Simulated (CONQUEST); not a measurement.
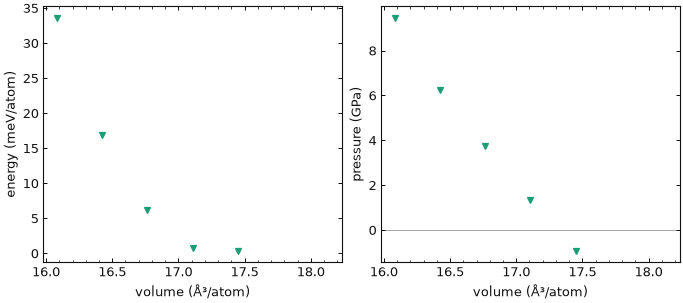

The picture above shows the energy and pressure against volume for Al₂Pd, space group Fm-3m (No. 225).

Cell as given: a = 4.171 Å, b = 4.171 Å, c = 5.899 Å, α = 90.00°, β = 90.00°, γ = 90.00°; 6 atoms.

Method: DFT in numerical atomic orbitals with pseudopotentials, no spin polarisation; energies at scaled volumes of the given cell, shape and fractions fixed, counted from the fit's minimum, third-order Birch-Murnaghan fit (CONQUEST 1.3). Level: PBEsol.

```
         setting                            value
          k mesh                            7×7×5
     occupations                      Fermi–Dirac
  smearing width                          0.05 eV
      potentials             PseudoDojo NC PBEsol
program settings  basis DZP, grid points 40,40,60
```

The points at volume 17.79 Å³/atom and 18.13 Å³/atom are left out of the plot. What values does the calculation give there?

```json
{"volume (Å³/atom)": "17.79", "energy (meV/atom)": "4.58", "pressure (GPa)": "-3.00"}
{"volume (Å³/atom)": "18.13", "energy (meV/atom)": "12.89", "pressure (GPa)": "-4.73"}
```

The PBEsol equation of state behind this took 24 min of wall time on one thread of Intel Xeon Platinum 8259CL (Skylake/Cascade Lake). The host was shared with other jobs, which can slow a run.
